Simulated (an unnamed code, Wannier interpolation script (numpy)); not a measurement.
# MnGa: cost and accuracy of the Hall conductivities

Cheaper and tighter settings are run for MnGa. Which results move, and what do they cost?

Method: PBE, plane waves, spinors with spin–orbit coupling; Wannier interpolation on the unnamed code's states.

### Step 1. Starting point

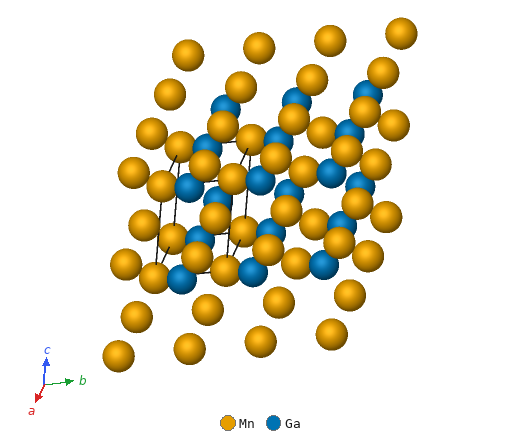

The starting structure, seen from a free direction (manganese orange, gallium blue). 3×3×2 cells are drawn. Some periodic images of atoms are drawn too.

The cell is taken from the Materials Project. The cell comes from a database of computed structures and need not be a phase that has been made.

### Step 2. SCF on spinors, the unnamed code

Without spin–orbit coupling the anomalous Hall conductivity of a collinear magnet vanishes, so the run uses two-component states. It also sets the energy scale for the windows of the Wannier step. With the coupling on, the direction of the moments lowers the symmetry and decides which components may be finite. A path through the zone is solved too, as a test for the model.

Starting order: parallel moments, majority spin along (0.00, 0.00, 1.00).

The input, input.yaml:

```yaml
crystal:
  lattice:
    - [2.7474042958, 0.0, 0.0]
    - [-1.3737021479, 2.3793219146, 0.0]
    - [0.0, 0.0, 4.118838]
  atoms:
    - { symbol: Mn, position: [0.0, 0.0, 0.0], spin: 3.5, spin_axis: [0.0, 0.0, 1.0] }
    - { symbol: Ga, position: [0.33333333, 0.66666667, 0.5] }
kpoints:
  mp_grid: { grid: [7, 7, 4] }
  band_path:
    path:
      - [0.0, 0.0, 0.0]
      - [0.5, 0.0, 0.0]
      - [0.3333333333, 0.3333333333, 0.0]
      - [0.0, 0.0, 0.0]
      - [0.0, 0.0, 0.5]
      - [0.5, 0.0, 0.5]
    npoints: 15
scf:
  occupations: { method: fermi_dirac, width: 0.05 }
  n_extra_bands: 18
  max_iter: 120
hamiltonian:
  xc: pbe
  pseudopotentials: { kind: nc_fr }
magnetization:
  noncollinear: true
  spin_orbit: true
basis:
  ecutwfc: 910.0
output:
  write_bands: true
  eigenvalues: true
checkpoint:
  write: ck
```

On the command line:

```bash
> dft run input.yaml --threads 2 --pin off --max-ram 5120MiB --backend cpu --events-out ev --progress --plain --runs-dir out
```

Numbers of over 12 decimals in the logs are rounded to 6 here.

Output:

```text
Warning: basis.ecutwfc = 910 eV is below the records' recommended 1306.14654 eV, and the density's cutoff is lower with it unless basis.ecutrho_ratio is high enough to keep the records' density cutoff: compare with a run at a higher cutoff
scf.n_extra_bands = 18 over 28 filled bands (N_el = 28.0): the run solves 46 bands
Engine: dft, aarch64-unknown-linux-gnu
Pseudopotentials: kind: nc_fr
[...]
k-point 0: bands = [... 24 lower, 14.3271, 14.4171, 15.0516, 15.1006, 16.4224, 16.5040, 17.8129, 17.8639, ... 14 higher]
  k-point 1: bands = [... 24 lower, 14.4465, 14.9850, 15.0650, 15.0749, 16.4605, 16.5432, 17.7637, 17.8123, ... 14 higher]
  k-point 2: bands = [... 24 lower, 14.4826, 14.9970, 15.0536, 15.2829, 16.5049, 16.5888, 17.7363, 17.7843, ... 14 higher]
  k-point 35: bands = [... 24 lower, 14.2174, 14.7364, 14.7856, 15.3476, 15.3567, 16.6503, 18.2026, 18.2619, ... 14 higher]
[key lines of the parts left out:]
SCF converged after 17 iterations
Magnetization: |M| = 2.1767 μB,  M = (-0.0000, +0.0000, +2.1767) μB
Free energy (F): -5043.406666 eV
Fermi energy:    15.975117 eV
```

It took 33 s on 2 threads of Arm Neoverse V2, shared host; peak memory 0.51 GiB; 66 s of CPU time.

Numbers from this step:

```
Fermi energy  : 15.98 eV
magnetization : 2.177 μB
```

The run ends ferromagnetic, in the typed pattern.

The cutoff lies under the one recommended for these potentials, to save time; total energies need not be converged at it.

### Step 3. Wannier functions

The dense sums are done on a tight-binding model made from this coarse mesh. The frozen window covers the Fermi energy, where the model has to be best; the outer window reaches high to give the trial orbitals states to project on.

Trial orbitals: Mn 4s, Mn 4p, Mn 3d, Ga 4s and Ga 4p (26 spinor functions). The windows are counted from the Fermi energy of the run before: outer to 44.0 eV above it, frozen to 2.0 eV.

input.yaml, the sections that differ from step 2:

```yaml
kpoints:
  mp_grid: { grid: [7, 7, 4] }
checkpoint:
  read: ck
  post_process_only: true
output:
  wannier:
    kmesh: [5, 5, 3]
    projections:
      - { species: Mn, l: s, shell: 4 }
      - { species: Mn, l: p, shell: 4 }
      - { species: Mn, l: d, shell: 3 }
      - { species: Ga, l: s, shell: 4 }
      - { species: Ga, l: p, shell: 4 }
    seedname: w
    disentanglement:
      window: [4.46, 59.94]
      frozen_window: [4.46, 17.98]
      conv_tol: 1.0e-07
      mix: 1.0
    minimise: true
    conv_tol: 1.0e-05
    max_iter: 1500
    write_tb: true
    ahc: { kmesh: [20, 20, 12], sigma_tolerance_s_per_cm: 50.0 }
# crystal, scf, hamiltonian, magnetization, basis: as in step 2
```

Output:

```text
[...]
Mn: the file doesn't list 4p, so it is added from the neutral free atom
[...]
Crystal: 2 atoms, lattice volume = 26.925 Å³
Basis set: ecut = 910 eV, 1689 PW (Γ)
Bands: 46, of which v1, the nominal top of the filled ones, is band 28 counted from 1 (27 counted from 0)
Symmetry: 6 space group operations + 6 with time reversal
[...]
k-points: 36 of 196 (time reversal used)
[...]
WARN: <dir> 20 periodic images of 20 elements of H(R) lie 4.88e-4 to 1.95e-3 Å beyond their element's nearest image, near the 9.77e-4 Å window within which an element is shared among its images; whether they share it moves the interpolated H(k) by 4.2e-3 eV (Frobenius norm, root mean square over the Brillouin zone); at the model's own mesh points H(k) does not change
[key lines of the parts left out:]
Magnetization: |M| = 2.1767 μB,  M = (+0.0000, -0.0000, +2.1767) μB
Free energy (F): -5043.406666 eV
Fermi energy:    15.975117 eV
```

It took 80 s on 2 threads; peak memory 0.75 GiB.

Read from the output:

- gauge-invariant spread: 17.59 Å²
- total spread: 22.26 Å²
- line searches of the spread: 132
- subspace iterations: 621
- mean miss of frozen states between mesh points: 0.01212 eV

The run warns that some states missed the solver's threshold; the test on the path below shows whether that reached the model.

### Step 4. Berry-phase sums

Now the model is summed over the zone. Several meshes show the convergence; the finer ones use the symmetry of the state to skip equivalent points.

A script picks the subspace from the projections, lowers the spread by a short descent, and takes spin and orbital operators from the orthonormalised projections. Pairs of states closer than 0.02 eV are damped in the spin and orbital sums (the key broadening serves the optics alone). Meshes are rounded to multiples of the Wannier mesh, and the results are averaged over the point group, which imposes its zeros and equalities. The tops of the windows are set anew from the energies on the Wannier mesh. Vectors are given as (σ_yz, σ_zx, σ_xy). The axis is that of the majority spin, which the programs print as a positive magnetization (up less down electrons); the magnetic moment of electrons points against their spin, so papers that count along it give the other sign.

The input, berry.in:

```
seed = w
model = projections
fermi_energy = 15.97512
temperature = 100
threads = 2
electrons = 10
moments = -0.000 0.000 2.165  -0.000 -0.000 -0.058
meshes = 25 25 15  50 50 30  75 75 45
reduce_mesh = true
outer_window = 4.46 58.38
frozen_window = 4.46 17.98
subspace_iterations = 15
spread_steps = 150
start = atomic
broadening = 0.1
plane = -0.5 -0.5 -0.0  1 0 0  0 1 0
plane_points = 61
node_window = 0.2
node_mesh = 14
tight_binding_limit = true
bands_file = bands.tsv
path = 0 0 0  0.5 -0 0  0.33333333 0.33333333 0  0 0 0  0 0 0.5  0.5 -0 0.5
check_window = 1.5
```

On the command line:

```bash
> python berry.py berry.in
```

Output:

```text
Wannier interpolation of Berry-phase quantities

 bands 82, functions 26, k-points 75 (5 5 3), neighbours 8
 states in the outer window: 52 to 63; frozen: 12 to 14
 subspace: Omega_I = 17.9567 A^2 after 15 iterations; least singular value of the projections 1.02e-01; spread descent 150 steps; share on the trial orbitals 0.9844
 total spread 23.3311 A^2
   n      centre (A)                     spread (A^2)
   1   -0.3414    0.3528    0.3876     0.9399
   2    0.3369    0.3965    0.3845     0.9529
   3   -0.1506    0.3890   -0.4729     0.9321
   4    0.1394    0.3850   -0.5084     0.9590
   5    0.5869    0.2704    0.2250     1.0040
   6   -0.5878    0.2775    0.2782     1.0005
[...]
sums are averaged over 12 operations of the point group (6 with time reversal)
 Fermi level of the model for 10 electrons at 100 K: 15.9315 eV (-44 meV from the typed one)

 bands on the path within 1.5 eV of the Fermi level: miss against the run's own, r.m.s. 45.6 meV, largest 306 meV (795 levels)
 model ready after 12 s

 anomalous Hall conductivity at the Fermi level (S/cm)
   mesh            T = 0: yz          zx          xy    |  T: yz          zx          xy       seconds   points summed
   25   25   15          0.0         0.0      -472.9  |         0.0         0.0      -425.1       5.2      9375
   50   50   30          0.0         0.0      -277.4  |         0.0         0.0      -273.4       5.5      9900
   75   75   45          0.0         0.0      -285.7  |         0.0         0.0      -291.8      15.1     27600
 mesh 25 25 15: spin Hall z:xy x:yz y:zx     -32.0      28.8     -49.9; orbital    2849.4    1062.9    2160.9; Nernst   0.000   0.000  -0.594
 mesh 50 50 30: spin Hall z:xy x:yz y:zx     -29.0     -20.0      28.6; orbital    2757.7    1066.8    2107.7; Nernst   0.000   0.000   0.244
 mesh 75 75 45: spin Hall z:xy x:yz y:zx     -41.6       1.0      -7.7; orbital    2780.3    1088.1    2137.4; Nernst   0.000   0.000   0.570
 without the off-diagonal position elements, mesh 50 50 30, at T:         0.0         0.0      -274.9
 largest part removed by the averaging on the shifted mesh 25 25 15 (noise of model and mesh): ahc 14, shc 53, ohc 126

 at the Fermi level, T = 100 K: states below 9.998, density of states 2.206 /eV a cell
 anomalous Nernst conductivity yz zx xy (A/(m K)):     0.000     0.000     0.570
 plasma energies xx yy zz (eV):    4.403    4.403    5.725
 spin moment of the model (muB):    0.000    0.000    2.205
 orbital moment about the atoms (muB):   0.0000   0.0000   0.0181
 spin Hall conductivity ((hbar/e) S/cm); rows current, columns field
   x         0.0        0.0        0.0
             0.0        0.0        1.0
             0.0        7.7        0.0
   y         0.0        0.0       -1.0
             0.0        0.0        0.0
            -7.7        0.0        0.0
   z         0.0      -41.6        0.0
            41.6        0.0        0.0
             0.0        0.0        0.0
 orbital (atom-centred) Hall conductivity ((hbar/e) S/cm); rows current, columns field
   x         0.0        0.0        0.0
             0.0        0.0     1088.1
             0.0    -2137.4        0.0
   y         0.0        0.0    -1088.1
             0.0        0.0        0.0
          2137.4        0.0        0.0
   z         0.0     2780.3        0.0
         -2780.3        0.0        0.0
             0.0        0.0        0.0
[...]
curvature map on 61 x 61 points: largest |Omega| x y z (A^2)        0.3        0.3       13.9

 touching points of neighbouring bands within 0.2 eV: 21 found (4 s; the search isn't exhaustive)
    k (fractional)              lower band  E-EF (eV)  Chern number
  -0.1816  -0.4088  -0.2529       10       0.199       -1
  -0.4293  -0.2884  -0.1403       10       0.141 line or unresolved
  -0.4959   0.0237   0.2291       10       0.171       +1
  -0.4311  -0.2857   0.1404       10       0.138 line or unresolved
   0.0230  -0.4846   0.2304       10       0.162       +1
   0.2560   0.2527  -0.2815       10      -0.063 line or unresolved
  -0.2863  -0.4304   0.1385       10       0.136 line or unresolved
  -0.2852  -0.2831   0.1449       10       0.145 line or unresolved
  -0.2840  -0.4259  -0.1339       10       0.141 line or unresolved
   0.4930   0.2529   0.2837       10      -0.079 line or unresolved
   0.2543   0.4931   0.2825       10      -0.070 line or unresolved
  -0.2890  -0.2836  -0.1389       10       0.142 line or unresolved
   0.2538   0.2553   0.2834       10      -0.080 line or unresolved
   0.0030   0.3764  -0.2780       10      -0.077 line or unresolved
   0.3675   0.0037  -0.2804       10      -0.113 line or unresolved
   0.2523   0.4927  -0.2824       10      -0.079 line or unresolved
   0.4942   0.2532  -0.2787       10      -0.058 line or unresolved
   0.4637   0.4794   0.2361       10       0.151       +1
  -0.3570   0.0013  -0.2815       10      -0.170 line or unresolved
   0.0011  -0.3733  -0.2802       10      -0.097 line or unresolved
  -0.3939   0.3906  -0.2754       10      -0.023 line or unresolved

 done after 48 s
```

Run time: 48 s. Hardware: 2 threads; peak memory 0.35 GiB; 80 s of CPU time.

Counting electrons on the dense mesh moves the Fermi energy by -44 meV from the typed one; the mesh and smearing of the self-consistent run and the miss of the model all enter. All sums of the script use the moved value.

The model follows the run's bands within 1.5 eV of the Fermi energy to 46 meV r.m.s. and 306 meV at worst, inside the 50 and 400 meV that were set as limits.

On the meshes from coarse to fine the Hall conductivity along the spin axis at 100 K reads -425, -273 and -292 S/cm. The last step changes it by about 6 %.

On the meshes from coarse to fine the spin Hall component z:xy at 100 K reads -32, -29 and -42 (hbar/e) S/cm. The last step changes it by about 30 %, so the sum is not converged.

T = 100 K, mesh [75, 75, 45]. The anomalous Hall conductivity, xy by shift of the Fermi energy, zero at the neutral filling:

```tsv
shift of the Fermi energy (eV)	anomalous Hall conductivity, xy (S/cm)
-1.4	396
-1.2	87.6
-1.0	-152
-0.8	-384
-0.6	-188
-0.4	41.2
-0.2	-183
0.0	-292
0.2	-354
0.4	-372
0.6	-1172
0.8	-368
1.0	-265
1.2	-378
1.4	-343
```

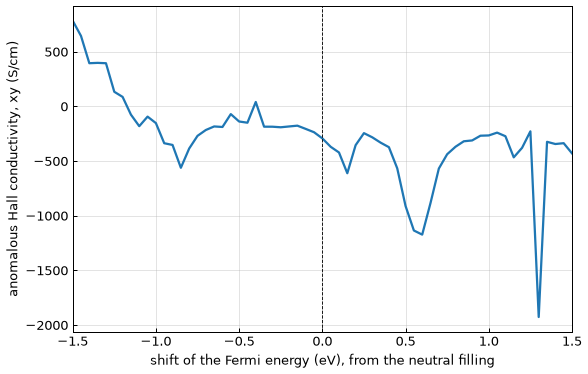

Anomalous Hall conductivity, xy against shift of the Fermi energy.

T = 100 K, mesh [75, 75, 45]. The spin Hall conductivity, z:xy by shift of the Fermi energy, zero at the neutral filling:

```tsv
shift of the Fermi energy (eV)	spin Hall conductivity, z:xy ((hbar/e) S/cm)
-1.50	-520
-1.25	-97.6
-1.00	-56.8
-0.75	-0.1
-0.50	-37
-0.25	-40.8
0.00	-41.6
0.25	-39.2
0.50	-153
0.75	-1.8
1.00	46.8
1.25	25.2
1.50	-35.1
```

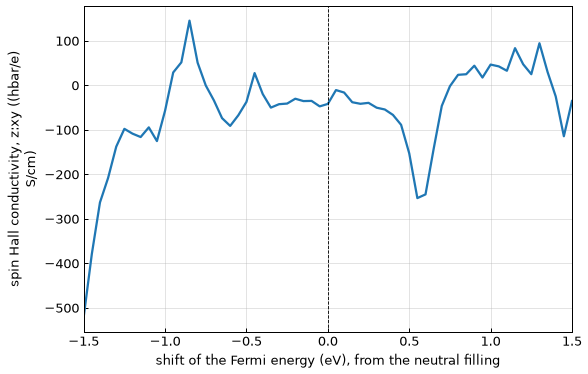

Spin Hall conductivity, z:xy, plotted against shift of the Fermi energy.

### Step 5. SCF on spinors, the unnamed code

The chain is run anew with the cutoff, the self-consistent mesh, the Wannier mesh and the top of the frozen window raised together, so their effects aren't told apart.

Starting order: parallel moments, majority spin along (0.00, 0.00, 1.00).

input.yaml, the sections that differ from step 3:

```yaml
kpoints:
  mp_grid: { grid: [9, 9, 5] }
  band_path:
    path:
      - [0.0, 0.0, 0.0]
      - [0.5, 0.0, 0.0]
      - [0.3333333333, 0.3333333333, 0.0]
      - [0.0, 0.0, 0.0]
      - [0.0, 0.0, 0.5]
      - [0.5, 0.0, 0.5]
    npoints: 15
basis:
  ecutwfc: 1040.0
output:
  write_bands: true
  eigenvalues: true
checkpoint:
  write: ck
# crystal, scf, hamiltonian, magnetization: as in step 3
```

On the command line:

```bash
> dft run input.yaml --threads 2 --pin off --max-ram 5120MiB --backend cpu --events-out ev --progress --plain --runs-dir out
```

Output:

```text
[...]
Crystal: 2 atoms, lattice volume = 26.925 Å³
Basis set: ecut = 1040 eV, 2031 PW (Γ)
Bands: 46, of which v1, the nominal top of the filled ones, is band 28 counted from 1 (27 counted from 0)
Symmetry: 6 space group operations + 6 with time reversal
[...]
k-points: 57 of 405 (time reversal used)
[...]
k-point 0: bands = [... 24 lower, 14.3642, 14.4545, 15.0774, 15.1264, 16.3390, 16.4210, 17.7582, 17.8094, ... 14 higher]
  k-point 1: bands = [... 24 lower, 14.4697, 14.8690, 15.0665, 15.1067, 16.3600, 16.4428, 17.7291, 17.7783, ... 14 higher]
  k-point 2: bands = [... 24 lower, 14.4936, 15.0170, 15.0765, 15.2381, 16.3927, 16.4770, 17.6822, 17.7306, ... 14 higher]
  k-point 56: bands = [... 24 lower, 14.1792, 14.3977, 14.5772, 15.4535, 15.7488, 17.0473, 17.6042, 17.6603, ... 14 higher]
[key lines of the parts left out:]
SCF converged after 17 iterations
Magnetization: |M| = 2.1002 μB,  M = (-0.0000, +0.0000, +2.1002) μB
Free energy (F): -5044.009182 eV
Fermi energy:    15.911889 eV
```

It took 57 s on 2 threads; peak memory 0.62 GiB; 1.9 min of CPU time.

This step gave:

| Property | Result |
| --- | --- |
| Fermi energy | 15.91 eV |
| magnetization | 2.100 μB |

The run ends ferromagnetic, in the typed pattern.

Against the run before, the free energy moves by -301 meV an atom.

### Step 6. Overlaps and projections

The Wannier step is made anew for this run.

Trial orbitals: Mn 4s, Mn 4p, Mn 3d, Ga 4s and Ga 4p (26 spinor functions). The windows are counted from the Fermi energy of the run before: outer to 44.0 eV above it, frozen to 3.0 eV.

input.yaml, the sections that differ from step 5:

```yaml
kpoints:
  mp_grid: { grid: [9, 9, 5] }
checkpoint:
  read: ck
  post_process_only: true
output:
  wannier:
    kmesh: [6, 6, 4]
    projections:
      - { species: Mn, l: s, shell: 4 }
      - { species: Mn, l: p, shell: 4 }
      - { species: Mn, l: d, shell: 3 }
      - { species: Ga, l: s, shell: 4 }
      - { species: Ga, l: p, shell: 4 }
    seedname: w
    disentanglement:
      window: [4.47, 59.87]
      frozen_window: [4.47, 18.91]
      conv_tol: 1.0e-07
      mix: 1.0
    minimise: true
    conv_tol: 1.0e-05
    max_iter: 1500
    write_tb: true
    ahc: { kmesh: [18, 18, 12], sigma_tolerance_s_per_cm: 25.0 }
# crystal, scf, hamiltonian, magnetization, basis: as in step 5
```

Output:

```text
[...]
Mn: the file doesn't list 4p, so it is added from the neutral free atom
[...]
Crystal: 2 atoms, lattice volume = 26.925 Å³
Basis set: ecut = 1040 eV, 2031 PW (Γ)
Bands: 46, of which v1, the nominal top of the filled ones, is band 28 counted from 1 (27 counted from 0)
Symmetry: 6 space group operations + 6 with time reversal
[...]
k-points: 57 of 405 (time reversal used)
[...]
k-point 0: bands = [... 24 lower, 14.3642, 14.4545, 15.0774, 15.1264, 16.3390, 16.4210, 17.7582, 17.8094, ... 14 higher]
  k-point 1: bands = [... 24 lower, 14.4697, 14.8690, 15.0665, 15.1067, 16.3600, 16.4428, 17.7291, 17.7783, ... 14 higher]
  k-point 2: bands = [... 24 lower, 14.4936, 15.0170, 15.0765, 15.2381, 16.3927, 16.4770, 17.6822, 17.7306, ... 14 higher]
  k-point 56: bands = [... 24 lower, 14.1792, 14.3977, 14.5772, 15.4535, 15.7488, 17.0473, 17.6042, 17.6603, ... 14 higher]
[...]
[key lines of the parts left out:]
Magnetization: |M| = 2.1002 μB,  M = (-0.0000, -0.0000, +2.1002) μB
Free energy (F): -5044.009182 eV
Fermi energy:    15.911889 eV
```

The job ended after 2.5 min (2 threads; peak memory 1.4 GiB; 5 min of CPU time).

Numbers from this step:

```
gauge-invariant spread                         : 18.71 Å²
total spread                                   : 23.92 Å²
line searches of the spread                    : 66
subspace iterations                            : 370
mean miss of frozen states between mesh points : 0.01367 eV
```

The run warns that some states missed the solver's threshold; the test on the path below shows whether that reached the model.

(Part 1 of 2 ends here.)

[Logs and program files are shortened in this print: banners, set-up blocks, solver, clock and traceback lines can be left out without a mark of their own.]

[Logs are printed without paths, hosts, clocks, repeated set-up lines and the standing remarks that a program may print on its own settings, such as how far it seeks lower states.]

[Hosts, paths, dates, database ids (printed as entryN), source tags and the programs' standing remarks are cut or masked in the printed files.]

[Where a cell is said to come from a database of computed structures, the database is the Materials Project.]

[Lattice constants of own cells that a recipe calls measured were typed without a cited source.]
